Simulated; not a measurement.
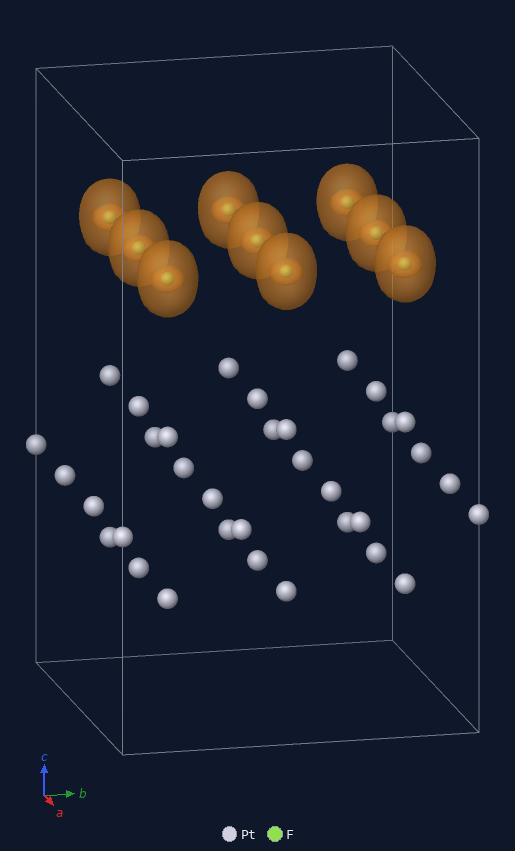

Figure. Pt3F (slab). Isosurface of the electron localisation function at 0.75 (orange), seen slightly off an axis. Only the valence region is drawn (cores and ρ < 0.01 e/Å³ removed).

A point of a scan over the structure, not its minimum; PAW files of the earlier set (soft_1); spin-polarised.

The calculation used an electronic-structure code, DFT LDA, scalar-relativistic, plane waves, PAW.

Input file:

```
crystal:
  lattice:
    - [2.7531447025, 0.0, 0.0]
    - [0.0, 2.7531447025, 0.0]
    - [0.0, 0.0, 20.7717313221]
  atoms:
    - { symbol: Pt, position: [0.5, 0.5, 0.1925694078] }
    - { symbol: Pt, position: [0.0, 0.0, 0.2833832765] }
    - { symbol: Pt, position: [0.5, 0.5, 0.3741494246] }
    - { symbol: F, position: [0.5, 0.5, 0.5517947033], spin: 1.0 }
basis:
  ecutwfc: 420
kpoints:
  mp_grid: { grid: [10, 10, 1] }
hamiltonian:
  xc: lda
  pseudopotentials: { kind: paw, paw: { folder: soft_1 } }
scf:
  occupations: { method: gaussian, width: 0.1 }
output:
  forces: true
  eigenvalues: true
  populations: true
  write_density: true
  write_potential: true
  elf: true
  volumetric_format: npy
magnetization:
  spin_polarized: true
efield:
  axis: 3
  dipole_correction: true
  ramp_width: 0.04
```

Run with:

```sh
dft run input.yaml --threads 1 --pin off --max-ram 3072MiB --backend cpu --events-out ev --progress --plain --runs-dir out
```

### Where are the electrons localised?

At this value the surface marks out one region wrapped around F (its valence shell), counted in one cell of 4 atoms. Counts are for one cell; the picture repeats the cell along the surface. Profiles from the grid: Pt–Pt (2.71 Å): the ELF is about 0.30 at the midpoint (no shared electron pair shows on this line). F–F (2.75 Å): the ELF is about 0 at the midpoint (no localised pair shows between them).

### Does the calculation make it a metal, or give it a gap?

It is metallic or semimetallic at this level of theory: no gap opens.

Run time: the LDA single point behind this (4 atoms in its input) took 52 s of wall time on one thread of Intel Xeon 6975P-C (Granite Rapids), with a peak memory of 0.51 GiB. The host was shared, so the time is rough. The program was a development build.
